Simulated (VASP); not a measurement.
# A VASP study of EuCd2Sb2 (r2SCAN + rVV10 + U): structure first, properties next, part 8 of 12

Aim: relax EuCd2Sb2 with r2SCAN + rVV10 + U, compute its properties on that cell and hold them against experiment. The start is a computed cell from the Materials Project.

VASP 6.6.1, plane waves and PAW; the level of theory is named at each step.

Still holding for the runs below: The cell holds one magnetic atom, so no antiferromagnetic order fits into it. Experiment finds antiferromagnetic order in this phase (below 7.4 K, arxiv:1806.00559), so this ferromagnetic run describes another state. The gap is under twice the smearing width, so the edge states are partly filled and the run can't tell a small gap from a semimetal.

So far, gap on the k-mesh (eV): 0.202 in steps 2, 3 and 5.

### Step 7. Volume scan with r2SCAN + rVV10 + U

This step: r2SCAN with rVV10, DFT+U (Eu f 6 eV), spin-polarised from a ferromagnetic start; plane waves and PAW (Eu, Cd, Sb) (VASP 6.6.1).

An equation of state needs energies on both sides of the minimum, all on one mesh and cutoff.

INCAR

```
SYSTEM = EuCd2Sb2
PREC = Accurate
ENCUT = 450
EDIFF = 1E-06
NELM = 150
ISMEAR = 1
SIGMA = 0.2
LREAL = .FALSE.
ALGO = Normal
METAGGA = R2SCAN
LUSE_VDW = .TRUE.
IVDW_NL = 2
BPARAM = 11.95
CPARAM = 0.0093
LASPH = .TRUE.
NBANDS = 34
ISPIN = 2
MAGMOM = 6.668 -0.009 -0.009 -0.026 -0.026
LDAU = .TRUE.
LDAUTYPE = 2
LDAUL = 3 -1 -1
LDAUU = 6 0 0
LDAUJ = 0 0 0
LDAUPRINT = 1
LMAXMIX = 6
AMIX = 0.2
BMIX = 1E-04
AMIX_MAG = 0.8
BMIX_MAG = 1E-04
LORBIT = 11
LWAVE = .FALSE.
LCHARG = .FALSE.
KPAR = 4
ISIF = 2
```

POSCAR

```
EuCd2Sb2
1.0
    4.6228771903      0.0000000000      0.0000000000
   -2.3114385951      4.0035290854      0.0000000000
    0.0000000000      0.0000000000      7.5652285394
Eu Cd Sb
1 2 2
Direct
    0.0000000000      0.0000000000      0.0000000000
    0.6666666700      0.3333333300      0.3670511780
    0.3333333300      0.6666666700      0.6329488220
    0.6666666700      0.3333333300      0.7531574758
    0.3333333300      0.6666666700      0.2468425242
```

KPOINTS

```
Automatic mesh
0
Gamma
6 6 3
0 0 0
```

Potentials, in the order of the species: Eu, Cd and Sb (PBE family, release 64).

Command:

```console
> mpirun -np 4 vasp_std
```

The log of the run:

```text
[... set-up lines as in an earlier step ...]
 entering main loop
       N       E                     dE             d eps       ncg     rms          rms(c)
Total rVV10 correction in eV:      1.5625805    65.9557333
Total rVV10 correction in eV:      1.5625805    65.9557333
Total rVV10 correction in eV:      1.5625805    65.9557333
Total rVV10 correction in eV:      1.5625805    65.9557333
DAV:   1     0.253832475394E+03    0.25383E+03   -0.19605E+04  3302   0.422E+03
DAV:   2    -0.839611196174E+02   -0.33779E+03   -0.30447E+03  3286   0.528E+02
DAV:   3    -0.133264489353E+03   -0.49303E+02   -0.48120E+02  3470   0.171E+02
DAV:   4    -0.137978847737E+03   -0.47144E+01   -0.46574E+01  4364   0.432E+01
DAV:   5    -0.138430697324E+03   -0.45185E+00   -0.45010E+00  4402   0.119E+01    0.819E+01
Total rVV10 correction in eV:      1.5625648    65.9557311
Total rVV10 correction in eV:      1.5625648    65.9557311
Total rVV10 correction in eV:      1.5625648    65.9557311
Total rVV10 correction in eV:      1.5625648    65.9557311
DAV:   6    -0.131792632412E+03    0.66381E+01   -0.16131E+01  3626   0.632E+01    0.442E+01
Total rVV10 correction in eV:      1.5694944    65.9557310
Total rVV10 correction in eV:      1.5694944    65.9557310
Total rVV10 correction in eV:      1.5694944    65.9557310
Total rVV10 correction in eV:      1.5694944    65.9557310
DAV:   7    -0.132106686051E+03   -0.31405E+00   -0.30094E+00  3992   0.247E+01    0.256E+01
Total rVV10 correction in eV:      1.5783790    65.9557310
Total rVV10 correction in eV:      1.5783790    65.9557310
Total rVV10 correction in eV:      1.5783790    65.9557310
Total rVV10 correction in eV:      1.5783790    65.9557310
DAV:   8    -0.132115206501E+03   -0.85205E-02   -0.55338E-01  4384   0.121E+01    0.144E+01
Total rVV10 correction in eV:      1.5876973    65.9557310
Total rVV10 correction in eV:      1.5876973    65.9557310
Total rVV10 correction in eV:      1.5876973    65.9557310
Total rVV10 correction in eV:      1.5876973    65.9557310
DAV:   9    -0.132079029789E+03    0.36177E-01   -0.29478E-01  3848   0.115E+01    0.886E+00
Total rVV10 correction in eV:      1.6014044    65.9557310
Total rVV10 correction in eV:      1.6014044    65.9557310
Total rVV10 correction in eV:      1.6014044    65.9557310
Total rVV10 correction in eV:      1.6014044    65.9557310
DAV:  10    -0.132106875772E+03   -0.27846E-01   -0.28619E-01  3848   0.943E+00    0.679E+00
Total rVV10 correction in eV:      1.6011007    65.9557310
Total rVV10 correction in eV:      1.6011007    65.9557310
Total rVV10 correction in eV:      1.6011007    65.9557310
Total rVV10 correction in eV:      1.6011007    65.9557310
DAV:  11    -0.132096665311E+03    0.10210E-01   -0.74391E-02  3838   0.514E+00    0.168E+00
Total rVV10 correction in eV:      1.6003031    65.9557310
Total rVV10 correction in eV:      1.6003031    65.9557310
Total rVV10 correction in eV:      1.6003031    65.9557310
Total rVV10 correction in eV:      1.6003031    65.9557310
DAV:  12    -0.132095679776E+03    0.98553E-03   -0.10321E-02  4336   0.176E+00    0.127E+00
Total rVV10 correction in eV:      1.5995506    65.9557310
Total rVV10 correction in eV:      1.5995506    65.9557310
Total rVV10 correction in eV:      1.5995506    65.9557310
Total rVV10 correction in eV:      1.5995506    65.9557310
DAV:  13    -0.132095254288E+03    0.42549E-03   -0.38232E-03  3782   0.126E+00    0.147E+00
Total rVV10 correction in eV:      1.5996207    65.9557310
Total rVV10 correction in eV:      1.5996207    65.9557310
Total rVV10 correction in eV:      1.5996207    65.9557310
Total rVV10 correction in eV:      1.5996207    65.9557310
DAV:  14    -0.132095413770E+03   -0.15948E-03   -0.16262E-03  4280   0.400E-01    0.513E-01
Total rVV10 correction in eV:      1.5991587    65.9557310
Total rVV10 correction in eV:      1.5991587    65.9557310
Total rVV10 correction in eV:      1.5991587    65.9557310
Total rVV10 correction in eV:      1.5991587    65.9557310
DAV:  15    -0.132095328707E+03    0.85064E-04   -0.58504E-04  3292   0.163E-01    0.313E-01
Total rVV10 correction in eV:      1.5989738    65.9557310
Total rVV10 correction in eV:      1.5989738    65.9557310
Total rVV10 correction in eV:      1.5989738    65.9557310
Total rVV10 correction in eV:      1.5989738    65.9557310
DAV:  16    -0.132095330521E+03   -0.18142E-05   -0.69024E-05  3728   0.629E-02    0.210E-01
Total rVV10 correction in eV:      1.5989980    65.9557310
Total rVV10 correction in eV:      1.5989980    65.9557310
Total rVV10 correction in eV:      1.5989980    65.9557310
Total rVV10 correction in eV:      1.5989980    65.9557310
DAV:  17    -0.132095328388E+03    0.21329E-05   -0.97164E-06  3438   0.323E-02    0.996E-02
Total rVV10 correction in eV:      1.5990481    65.9557310
Total rVV10 correction in eV:      1.5990481    65.9557310
Total rVV10 correction in eV:      1.5990481    65.9557310
Total rVV10 correction in eV:      1.5990481    65.9557310
DAV:  18    -0.132095326965E+03    0.14235E-05   -0.57142E-06  3030   0.195E-02    0.204E-02
Total rVV10 correction in eV:      1.5990593    65.9557310
Total rVV10 correction in eV:      1.5990593    65.9557310
Total rVV10 correction in eV:      1.5990593    65.9557310
Total rVV10 correction in eV:      1.5990593    65.9557310
DAV:  19    -0.132095327382E+03   -0.41727E-06   -0.21659E-06  2340   0.328E-02
Total rVV10 correction in eV:      1.5990638    65.9557310
Total rVV10 correction in eV:      1.5990638    65.9557310
Total rVV10 correction in eV:      1.5990638    65.9557310
Total rVV10 correction in eV:      1.5990638    65.9557310
Total rVV10 correction in eV:      1.5990729    65.9557310
Total rVV10 correction in eV:      1.5990729    65.9557310
Total rVV10 correction in eV:      1.5990729    65.9557310
Total rVV10 correction in eV:      1.5990729    65.9557310
   1 F= -.13209533E+03 E0= -.13209563E+03  d E =0.916235E-03  mag=     7.0010
```

It took 2.3 min on 4 MPI ranks of Intel Xeon 6975P-C (Granite Rapids), shared host; peak memory 2.2 GiB.

From OUTCAR (step 7):

```text
   ENCUT  =  450.0 eV  33.07 Ry    5.75 a.u.   8.00  8.00 13.09*2*pi/ulx,y,z

   NELECT =      51.0000    total number of electrons

atom =   1  type =  1  l = 3

 onsite density matrix

spin component  1

  0.9772  0.0000  0.0000 -0.0012 -0.0000 -0.0000 -0.0000
  0.0000  0.9774 -0.0000 -0.0000  0.0015 -0.0000  0.0000
  0.0000 -0.0000  0.9775  0.0000  0.0000  0.0015  0.0000
 -0.0012 -0.0000  0.0000  0.9790 -0.0000  0.0000 -0.0000
 -0.0000  0.0015  0.0000 -0.0000  0.9775  0.0000  0.0000
 -0.0000 -0.0000  0.0015  0.0000  0.0000  0.9774  0.0000
 -0.0000  0.0000  0.0000 -0.0000  0.0000  0.0000  0.9791

spin component  2

  0.0010 -0.0000  0.0000  0.0008 -0.0000  0.0000  0.0000
 -0.0000  0.0016  0.0000 -0.0000 -0.0002  0.0000 -0.0000
  0.0000  0.0000  0.0007  0.0000  0.0000 -0.0002  0.0000
  0.0008 -0.0000  0.0000  0.0007 -0.0000  0.0000  0.0000
 -0.0000 -0.0002  0.0000 -0.0000  0.0007 -0.0000  0.0000
  0.0000  0.0000 -0.0002  0.0000 -0.0000  0.0016 -0.0000
  0.0000 -0.0000  0.0000  0.0000  0.0000 -0.0000  0.0005

 occupancies and eigenvectors

  o =  0.0001  v =  0.0000  0.0000  0.0000  0.0000  0.0000  0.0000  0.0000 -0.6557  0.0000  0.0000  0.7550 -0.0000 -0.0000 -0.0000      0.0000  0.0000  0.0000  0.0000  0.0000  0.0000  0.0000  0.0000  0.0000  0.0000  0.0000  0.0000  0.0000  0.0000
  o =  0.0005  v =  0.0000  0.0000  0.0000  0.0000  0.0000  0.0000  0.0000 -0.0000 -0.0000 -0.0000  0.0000 -0.0000 -0.0000  1.0000      0.0000  0.0000  0.0000  0.0000  0.0000  0.0000  0.0000  0.0000  0.0000  0.0000  0.0000  0.0000  0.0000  0.0000
  o =  0.0006  v =  0.0000  0.0000  0.0000  0.0000  0.0000  0.0000  0.0000  0.0000  0.2040 -0.5196  0.0000  0.8196 -0.1293 -0.0000      0.0000  0.0000  0.0000  0.0000  0.0000  0.0000  0.0000  0.0000  0.0000  0.0000  0.0000  0.0000  0.0000  0.0000
  o =  0.0006  v =  0.0000  0.0000  0.0000  0.0000  0.0000  0.0000  0.0000  0.0000  0.1293  0.8196  0.0000  0.5196  0.2040  0.0000      0.0000  0.0000  0.0000  0.0000  0.0000  0.0000  0.0000  0.0000  0.0000  0.0000  0.0000  0.0000  0.0000  0.0000
  o =  0.0016  v =  0.0000  0.0000  0.0000  0.0000  0.0000  0.0000  0.0000 -0.0000 -0.8654 -0.1093 -0.0000  0.2154  0.4390 -0.0000      0.0000  0.0000  0.0000  0.0000  0.0000  0.0000  0.0000  0.0000  0.0000  0.0000  0.0000  0.0000  0.0000  0.0000
  o =  0.0016  v =  0.0000  0.0000  0.0000  0.0000  0.0000  0.0000  0.0000 -0.0000 -0.4390  0.2154 -0.0000  0.1093 -0.8654  0.0000      0.0000  0.0000  0.0000  0.0000  0.0000  0.0000  0.0000  0.0000  0.0000  0.0000  0.0000  0.0000  0.0000  0.0000
  o =  0.0016  v =  0.0000  0.0000  0.0000  0.0000  0.0000  0.0000  0.0000  0.7550 -0.0000 -0.0000  0.6557  0.0000  0.0000  0.0000      0.0000  0.0000  0.0000  0.0000  0.0000  0.0000  0.0000  0.0000  0.0000  0.0000  0.0000  0.0000  0.0000  0.0000
  o =  0.9760  v =  0.0000 -0.6130 -0.3657 -0.0000  0.5872  0.3818  0.0000  0.0000  0.0000  0.0000  0.0000  0.0000  0.0000  0.0000      0.0000  0.0000  0.0000  0.0000  0.0000  0.0000  0.0000  0.0000  0.0000  0.0000  0.0000  0.0000  0.0000  0.0000
  o =  0.9760  v =  0.0000 -0.3818  0.5872 -0.0000  0.3657 -0.6130 -0.0000  0.0000  0.0000  0.0000  0.0000  0.0000  0.0000  0.0000      0.0000  0.0000  0.0000  0.0000  0.0000  0.0000  0.0000  0.0000  0.0000  0.0000  0.0000  0.0000  0.0000  0.0000
  o =  0.9766  v =  0.8885  0.0000 -0.0000  0.4588  0.0000 -0.0000  0.0000  0.0000  0.0000  0.0000  0.0000  0.0000  0.0000  0.0000      0.0000  0.0000  0.0000  0.0000  0.0000  0.0000  0.0000  0.0000  0.0000  0.0000  0.0000  0.0000  0.0000  0.0000
  o =  0.9790  v = -0.0000  0.5872 -0.3818  0.0000  0.6130 -0.3657  0.0000  0.0000  0.0000  0.0000  0.0000  0.0000  0.0000  0.0000      0.0000  0.0000  0.0000  0.0000  0.0000  0.0000  0.0000  0.0000  0.0000  0.0000  0.0000  0.0000  0.0000  0.0000
  o =  0.9790  v = -0.0000  0.3657  0.6130  0.0000  0.3818  0.5872 -0.0000  0.0000  0.0000  0.0000  0.0000  0.0000  0.0000  0.0000      0.0000  0.0000  0.0000  0.0000  0.0000  0.0000  0.0000  0.0000  0.0000  0.0000  0.0000  0.0000  0.0000  0.0000
  o =  0.9791  v =  0.0000 -0.0000 -0.0000 -0.0000 -0.0000 -0.0000 -1.0000  0.0000  0.0000  0.0000  0.0000  0.0000  0.0000  0.0000      0.0000  0.0000  0.0000  0.0000  0.0000  0.0000  0.0000  0.0000  0.0000  0.0000  0.0000  0.0000  0.0000  0.0000
  o =  0.9796  v = -0.4588 -0.0000  0.0000  0.8885 -0.0000  0.0000 -0.0000  0.0000  0.0000  0.0000  0.0000  0.0000  0.0000  0.0000      0.0000  0.0000  0.0000  0.0000  0.0000  0.0000  0.0000  0.0000  0.0000  0.0000  0.0000  0.0000  0.0000  0.0000

 E-fermi :   4.7359

 spin component 1
 k-point     1 :       0.0000    0.0000    0.0000
  band No.  band energies     occupation
    ...
     25       2.8117      1.00000
     26       2.8514      1.00000
     27       4.5471      1.01826
     28       4.6063      0.94042
     29       4.6063      0.94042
     30       4.9613     -0.03378
     31       5.6735     -0.00000
     32       6.1573     -0.00000
     33       6.4397     -0.00000
     34       6.4397     -0.00000

 k-point     2 :       0.1667   -0.0000    0.0000
  band No.  band energies     occupation
    ...
     25       2.8206      1.00000
     26       2.9165      1.00000
     27       3.1304      1.00000
     28       3.9294      1.00000
     29       4.0223      1.00000
     30       5.6506     -0.00000
     31       6.0184     -0.00000
     32       6.7017     -0.00000
     33       7.2385     -0.00000
     34       7.3277     -0.00000

  Total        3.0631580      3.0631580      2.8495587      0.0000000      0.0000000      0.0000000
  in kB       35.0511758     35.0511758     32.6069967      0.0000000      0.0000000      0.0000000
  external PRESSURE =      34.2364494 kB  Pullay stress =       0.0000000 kB

 POSITION                                       TOTAL-FORCE (eV/Angst)
 -----------------------------------------------------------------------------------
      0.00000      0.00000      0.00000         0.000000      0.000000     -0.000000
      2.31144      1.33451      2.77683         0.000000     -0.000000     -0.005823
     -0.00000      2.66902      4.78840        -0.000000      0.000000      0.005823
      2.31144      1.33451      5.69781        -0.000000      0.000000      0.220119
     -0.00000      2.66902      1.86742        -0.000000     -0.000000     -0.220119
 -----------------------------------------------------------------------------------
    total drift:                                0.000000     -0.000000      0.000000

  FREE ENERGIE OF THE ION-ELECTRON SYSTEM (eV)
  ---------------------------------------------------
  free  energy   TOTEN  =      -132.0953273818 eV

  energy  without entropy=     -132.0962436164  energy(sigma->0) =     -132.09563279

 magnetization (x)
# of ion       s       p       d       f       tot
--------------------------------------------------
    1       -0.025  -0.194   0.053   6.831   6.666
    2       -0.003  -0.006  -0.001   0.000  -0.009
    3       -0.003  -0.006  -0.001   0.000  -0.009
    4       -0.006  -0.021   0.001   0.000  -0.026
    5       -0.006  -0.021   0.001   0.000  -0.026
--------------------------------------------------
tot         -0.044  -0.246   0.054   6.831   6.596

[... 2 parts as in an earlier step ...]

[... 19 further parts left out ...]
```

The scan keeps the cell's shape and the fractional positions fixed.

This step gave:

```
SCF cycles                                        : 19
bands                                             : 34
irreducible k-points                              : 17
free energy (TOTEN)                               : -132.0953 eV
energy at zero smearing                           : -132.0956 eV
Fermi energy                                      : 4.736 eV
pressure                                          : 3.424 GPa
moment of the cell, from the last line of the log : 7.001 μB
metallic                                          : no
conduction bottom at k                            : 0.5, 0, 0
gap on the k-mesh                                 : 0.2533 eV
least direct gap on the k-mesh                    : 0.3550 eV
```

Force by atom:

```tsv
atom	x (eV/Å)	y (eV/Å)	z (eV/Å)	size
Eu1	0.000	0.000	0.000	0.000
Cd2	0.000	0.000	-0.006	0.006
Cd3	0.000	0.000	0.006	0.006
Sb4	0.000	0.000	0.220	0.220
Sb5	0.000	0.000	-0.220	0.220
```

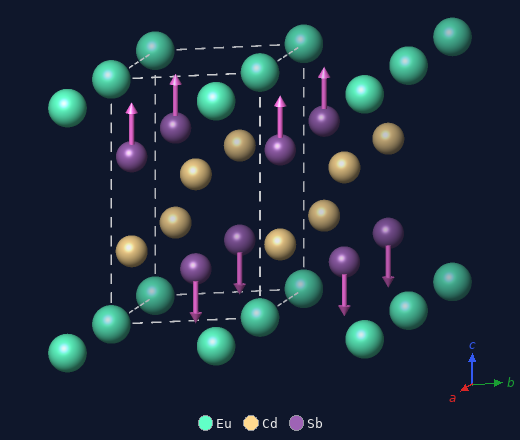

Force as arrows, the longest 0.220 eV/Å. 2×2×1 cells are drawn. Some periodic images of atoms are drawn too.

The pressure here is 3.42 GPa.

(Part 8 of 12 ends here.)

[Lines on the potential files, build, host, timing and source positions are cut from VASP's logs without a mark.]

[Logs are printed without paths, hosts, clocks, repeated set-up lines and the standing remarks that a program may print on its own settings, such as how far it seeks lower states.]

[Hosts, paths, dates, database ids (printed as entryN), source tags and the programs' standing remarks are cut or masked in the printed files.]

[A measured line is paired with the nearest computed mode of its activity, which favours agreement.]

[In band tables of VASP the shares of atoms and orbitals are scaled to a sum of 1 inside the atoms' spheres.]
